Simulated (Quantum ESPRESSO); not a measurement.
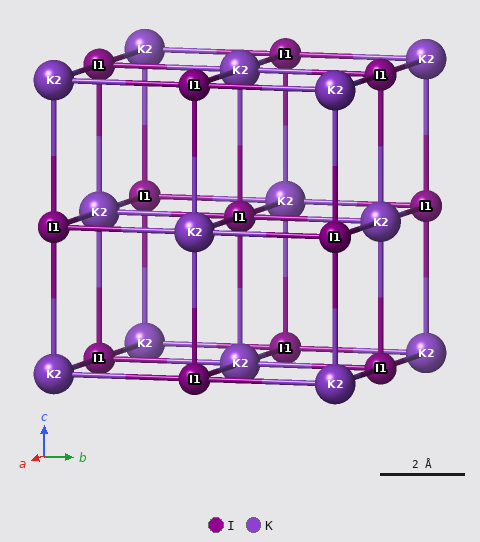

Fig. 1: The structure as given in the input (ball-and-stick view of the cell 4 times as large as that of the calculation, set on its symmetry axes, seen slightly off an axis; atoms are numbered from 1 in the order of the input). Near neighbours in the crystal (not all of them lie inside the picture): I has 6 K at 3.53 Å; K has 6 I at 3.53 Å.

**Run report: KI, fields calculation (part 1 of 2)**

KI (Fm-3m, 2 atoms in the cell), computed with Kohn-Sham DFT of a periodic cell, LDA with rVV10, PseudoDojo 0.4.1 SR LDA stringent, no spin polarisation (Quantum ESPRESSO 7.5).

The structure derives from an entry of the Crystallography Open Database.

## Input
```
&CONTROL
  calculation = 'scf'
  prefix = 'pwscf'
  outdir = './tmp'
  pseudo_dir = './pseudo'
  tprnfor = .true.
  tstress = .true.
  disk_io = 'low'
/
&SYSTEM
  ibrav = 0
  nat = 2
  ntyp = 2
  ecutwfc = 76
  nbnd = 20
  input_dft = 'sla+pw+nogx+nogc+vv10'
  occupations = 'smearing'
  smearing = 'mv'
  degauss = 0.00999582
/
&ELECTRONS
  conv_thr = 4d-10
  electron_maxstep = 120
  mixing_beta = 0.5
/
ATOMIC_SPECIES
I    126.9045 I.upf
K     39.0983 K.upf
CELL_PARAMETERS angstrom
   0.0000000000    3.5327750000    3.5327750000
   3.5327750000    0.0000000000    3.5327750000
   3.5327750000    3.5327750000    0.0000000000
ATOMIC_POSITIONS crystal
I      0.5000000000    0.5000000000    0.5000000000
K      0.0000000000    0.0000000000    0.0000000000
K_POINTS automatic
7 7 7 0 0 0
```

## File pp_density.in
```
&INPUTPP
  prefix = 'pwscf'
  outdir = './tmp'
  filplot = 'density.dat'
  plot_num = 0
/
&PLOT
  nfile = 1
  filepp(1) = 'density.dat'
  iflag = 3
  output_format = 6
  fileout = 'density.cube'
/
```

## File pp_potential.in
```
&INPUTPP
  prefix = 'pwscf'
  outdir = './tmp'
  filplot = 'potential.dat'
  plot_num = 11
/
&PLOT
  nfile = 1
  filepp(1) = 'potential.dat'
  iflag = 3
  output_format = 6
  fileout = 'potential.cube'
/
```

## File pp_elf.in
```
&INPUTPP
  prefix = 'pwscf'
  outdir = './tmp'
  filplot = 'elf.dat'
  plot_num = 8
/
&PLOT
  nfile = 1
  filepp(1) = 'elf.dat'
  iflag = 3
  output_format = 6
  fileout = 'elf.cube'
/
```

## File pp_potential_ks.in
```
&INPUTPP
  prefix = 'pwscf'
  outdir = './tmp'
  filplot = 'potential_ks.dat'
  plot_num = 1
/
&PLOT
  nfile = 1
  filepp(1) = 'potential_ks.dat'
  iflag = 3
  output_format = 6
  fileout = 'potential_ks.cube'
/
```

Run on 1 thread of Arm Neoverse V2, 24 GiB of memory available, shared host.

Launched with:
```bash
OMP_NUM_THREADS=1 pw.x -in pw.in > pw.out
OMP_NUM_THREADS=1 pp.x -in pp_density.in > pp_density.out
OMP_NUM_THREADS=1 pp.x -in pp_potential.in > pp_potential.out
OMP_NUM_THREADS=1 pp.x -in pp_elf.in > pp_elf.out
OMP_NUM_THREADS=1 pp.x -in pp_potential_ks.in > pp_potential_ks.out
```

## What the program printed
```
This program is part of the open-source Quantum ESPRESSO suite
     for quantum simulation of materials; please cite
         "P. Giannozzi et al., J. Phys.:Condens. Matter 21 395502 (2009);
         "P. Giannozzi et al., J. Phys.:Condens. Matter 29 465901 (2017);
         "P. Giannozzi et al., J. Chem. Phys. 152 154105 (2020);
          URL
     in publications or presentations arising from this work. More details at

     IMPORTANT: XC functional enforced from input :
     Exchange-correlation= SLA+PW+NOGX+NOGC+VV10
                           (   1   4   0   0  26   0   0)
     Any further DFT definition will be discarded
     Please, verify this is what you really want

     Message from routine setup:
     using ibrav=0 with symmetry is DISCOURAGED, use correct ibrav instead

     G-vector sticks info
     --------------------
     sticks:   dense  smooth     PW     G-vecs:    dense   smooth      PW
     Sum        1879    1879    517                53377    53377    7991

     Using Slab Decomposition

     bravais-lattice index     =            0
     lattice parameter (alat)  =       9.4413  a.u.
     unit-cell volume          =     595.0789 (a.u.)^3
     number of atoms/cell      =            2
     number of atomic types    =            2
     number of electrons       =        26.00
     number of Kohn-Sham states=           20
     kinetic-energy cutoff     =      76.0000  Ry
     charge density cutoff     =     304.0000  Ry
     scf convergence threshold =      4.0E-10
     mixing beta               =       0.5000
     number of iterations used =            8  plain     mixing
     Exchange-correlation= SLA+PW+NOGX+NOGC+VV10
                           (   1   4   0   0  26   0   0)

     celldm(1)=   9.441258  celldm(2)=   0.000000  celldm(3)=   0.000000
     celldm(4)=   0.000000  celldm(5)=   0.000000  celldm(6)=   0.000000

     crystal axes: (cart. coord. in units of alat)
               a(1) = (   0.000000   0.707107   0.707107 )
               a(2) = (   0.707107   0.000000   0.707107 )
               a(3) = (   0.707107   0.707107   0.000000 )

     reciprocal axes: (cart. coord. in units 2 pi/alat)
               b(1) = ( -0.707107  0.707107  0.707107 )
               b(2) = (  0.707107 -0.707107  0.707107 )
               b(3) = (  0.707107  0.707107 -0.707107 )

     PseudoPot. # 1 for I  read from file:
     I.upf
     Pseudo is Norm-conserving + core correction, Zval = 17.0
     Generated using ONCVPSP code by D. R. Hamann
     Using radial grid of 1182 points,  6 beta functions with:
                l(1) =   0
                l(2) =   0
                l(3) =   1
                l(4) =   1
                l(5) =   2
                l(6) =   2

     PseudoPot. # 2 for K  read from file:
     K.upf
     Pseudo is Norm-conserving + core correction, Zval =  9.0
     Generated using ONCVPSP code by D. R. Hamann
     Using radial grid of 2170 points,  6 beta functions with:
                l(1) =   0
                l(2) =   0
                l(3) =   1
                l(4) =   1
                l(5) =   2
                l(6) =   2

     atomic species   valence    mass     pseudopotential
     I                17.00   126.90450     I ( 1.00)
     K                 9.00    39.09830     K ( 1.00)

     48 Sym. Ops., with inversion, found

   Cartesian axes

     site n.     atom                  positions (alat units)
         1        I      tau(   1) = (   0.7071068   0.7071068   0.7071068  )
         2        K      tau(   2) = (   0.0000000   0.0000000   0.0000000  )

     number of k points=    20  Marzari-Vanderbilt smearing, width (Ry)=  0.0100
                       cart. coord. in units 2pi/alat
        k(    1) = (   0.0000000   0.0000000   0.0000000), wk =   0.0058309
        k(    2) = (   0.1010153   0.1010153  -0.1010153), wk =   0.0466472
        k(    3) = (   0.2020305   0.2020305  -0.2020305), wk =   0.0466472
        k(    4) = (   0.3030458   0.3030458  -0.3030458), wk =   0.0466472
        k(    5) = (   0.2020305  -0.0000000   0.0000000), wk =   0.0349854
        k(    6) = (   0.3030458   0.1010153  -0.1010153), wk =   0.1399417
        k(    7) = (   0.4040610   0.2020305  -0.2020305), wk =   0.1399417
        k(    8) = (  -0.2020305  -0.4040610   0.4040610), wk =   0.1399417
        k(    9) = (  -0.1010153  -0.3030458   0.3030458), wk =   0.1399417
        k(   10) = (  -0.0000000  -0.2020305   0.2020305), wk =   0.0699708
        k(   11) = (   0.4040610  -0.0000000   0.0000000), wk =   0.0349854
        k(   12) = (   0.5050763   0.1010153  -0.1010153), wk =   0.1399417
        k(   13) = (  -0.1010153  -0.5050763   0.5050763), wk =   0.1399417
        k(   14) = (   0.0000000  -0.4040610   0.4040610), wk =   0.0699708
        k(   15) = (   0.6060915  -0.0000000   0.0000000), wk =   0.0349854
        k(   16) = (  -0.0000000  -0.6060915   0.6060915), wk =   0.0699708
        k(   17) = (   0.4040610   0.2020305   0.0000000), wk =   0.1399417
        k(   18) = (  -0.2020305  -0.4040610   0.6060915), wk =   0.2798834
        k(   19) = (  -0.1010153  -0.5050763   0.7071068), wk =   0.1399417
        k(   20) = (   0.0000000  -0.4040610   0.6060915), wk =   0.1399417

     Dense  grid:    53377 G-vectors     FFT dimensions: (  54,  54,  54)

     Initial potential from superposition of free atoms

     starting charge      25.9839, renormalised to      26.0000

Carrying out rVV10 run using the following parameters:
Nqs =      20    Nr_points =    1024   r_max =   100.000
b_value =  6.30000    beta =  0.00901
     q_mesh =  0.00010000  0.00030000  0.00058939  0.00100810
               0.00161396  0.00249058  0.00375900  0.00559430
               0.00824984  0.01209221  0.01765183  0.02569619
               0.03733578  0.05417739  0.07854596  0.11380545
               0.16482331  0.23864234  0.34545298  0.50000000

Gradients computed in Reciprocal space

     Starting wfcs are   14 randomized atomic wfcs +    6 random wfcs

     Self-consistent Calculation

     iteration #  1     ecut=    76.00 Ry     beta= 0.50
     Davidson diagonalization with overlap
     ethr =  1.00E-02,  avg # of iterations =  7.3

     Threshold (ethr) on eigenvalues was too large:
     Diagonalizing with lowered threshold

     Davidson diagonalization with overlap
     ethr =  6.53E-05,  avg # of iterations = 10.6

     total energy              =    -307.69889260 Ry
     estimated scf accuracy    <       0.01605458 Ry

     iteration #  2     ecut=    76.00 Ry     beta= 0.50
     Davidson diagonalization with overlap
     ethr =  6.17E-05,  avg # of iterations =  2.6

     total energy              =    -307.70109083 Ry
     estimated scf accuracy    <       0.00116255 Ry

     iteration #  3     ecut=    76.00 Ry     beta= 0.50
     Davidson diagonalization with overlap
     ethr =  4.47E-06,  avg # of iterations =  6.2

     total energy              =    -307.70111202 Ry
     estimated scf accuracy    <       0.00018953 Ry

     iteration #  4     ecut=    76.00 Ry     beta= 0.50
     Davidson diagonalization with overlap
     ethr =  7.29E-07,  avg # of iterations =  1.6

     total energy              =    -307.70112090 Ry
     estimated scf accuracy    <       0.00000486 Ry

     iteration #  5     ecut=    76.00 Ry     beta= 0.50
     Davidson diagonalization with overlap
     ethr =  1.87E-08,  avg # of iterations =  2.9

     total energy              =    -307.70112220 Ry
     estimated scf accuracy    <       0.00000024 Ry

     iteration #  6     ecut=    76.00 Ry     beta= 0.50
     Davidson diagonalization with overlap
     ethr =  9.41E-10,  avg # of iterations =  2.6

     total energy              =    -307.70112228 Ry
     estimated scf accuracy    <          7.1E-09 Ry

     iteration #  7     ecut=    76.00 Ry     beta= 0.50
     Davidson diagonalization with overlap
     ethr =  2.73E-11,  avg # of iterations =  3.8

     total energy              =    -307.70112228 Ry
     estimated scf accuracy    <          8.0E-10 Ry

     iteration #  8     ecut=    76.00 Ry     beta= 0.50
     Davidson diagonalization with overlap
     ethr =  3.10E-12,  avg # of iterations =  2.0

     End of self-consistent calculation

          k = 0.0000 0.0000 0.0000 (  6615 PWs)   bands (ev):

   -40.6541 -40.6541 -40.6511 -40.6511 -40.6511 -25.9464  -9.6381  -9.6381
    -9.6381  -8.5097   2.1267   2.1267   2.1267   5.5204   8.3220   8.3220
     8.3220   9.1616   9.1616  11.3210

          k = 0.1010 0.1010-0.1010 (  6639 PWs)   bands (ev):

   -40.6541 -40.6541 -40.6511 -40.6511 -40.6511 -25.9460  -9.6805  -9.6386
    -9.6386  -8.4433   1.7600   2.0531   2.0531   6.0369   8.2017   8.5444
     8.5444   9.3923   9.3923  12.0497

          k = 0.2020 0.2020-0.2020 (  6645 PWs)   bands (ev):

   -40.6541 -40.6541 -40.6511 -40.6511 -40.6511 -25.9450  -9.7628  -9.6398
    -9.6398  -8.3057   1.1416   1.8987   1.8987   6.8345   8.4635   9.1087
     9.1087  10.0284  10.0284  11.8010

          k = 0.3030 0.3030-0.3030 (  6640 PWs)   bands (ev):

   -40.6541 -40.6541 -40.6511 -40.6511 -40.6511 -25.9442  -9.8196  -9.6408
    -9.6408  -8.2031   0.7485   1.7842   1.7842   7.1309   9.2661   9.8048
     9.8048  10.5669  10.5669  11.1051

          k = 0.2020-0.0000 0.0000 (  6659 PWs)   bands (ev):

   -40.6541 -40.6541 -40.6511 -40.6511 -40.6511 -25.9458  -9.6808  -9.6420
    -9.6420  -8.4324   1.6847   2.0364   2.0364   6.1629   7.8185   8.8154
     8.8154   9.3044   9.5769  12.2281

          k = 0.3030 0.1010-0.1010 (  6666 PWs)   bands (ev):

   -40.6541 -40.6541 -40.6511 -40.6511 -40.6511 -25.9450  -9.7327  -9.6450
    -9.6432  -8.3424   1.2717   1.8857   1.9187   6.8718   7.7032   9.3078
     9.3382   9.7649   9.9834  12.0468

          k = 0.4041 0.2020-0.2020 (  6641 PWs)   bands (ev):

   -40.6541 -40.6541 -40.6511 -40.6511 -40.6511 -25.9442  -9.7859  -9.6461
    -9.6453  -8.2464   0.9119   1.7087   1.7961   7.2895   8.4883   9.5076
     9.8713  10.2404  10.5794  11.8676

          k =-0.2020-0.4041 0.4041 (  6664 PWs)   bands (ev):

   -40.6541 -40.6541 -40.6511 -40.6511 -40.6511 -25.9439  -9.8036  -9.6502
    -9.6428  -8.2124   0.8055   1.6466   1.7543   7.4455   8.9682   9.4988
    10.0389  10.4179  10.7066  11.6859

          k =-0.1010-0.3030 0.3030 (  6642 PWs)   bands (ev):

   -40.6541 -40.6541 -40.6511 -40.6511 -40.6511 -25.9444  -9.7772  -9.6512
    -9.6393  -8.2632   1.0014   1.7385   1.8205   7.3154   8.4016   9.3229
     9.3333  10.3177  10.5381  11.5526
```

Time and hardware: the Quantum ESPRESSO run behind this (2 atoms in its input) took 61 s of wall time on one thread of Arm Neoverse V2. The machine was shared, so the time is rough.
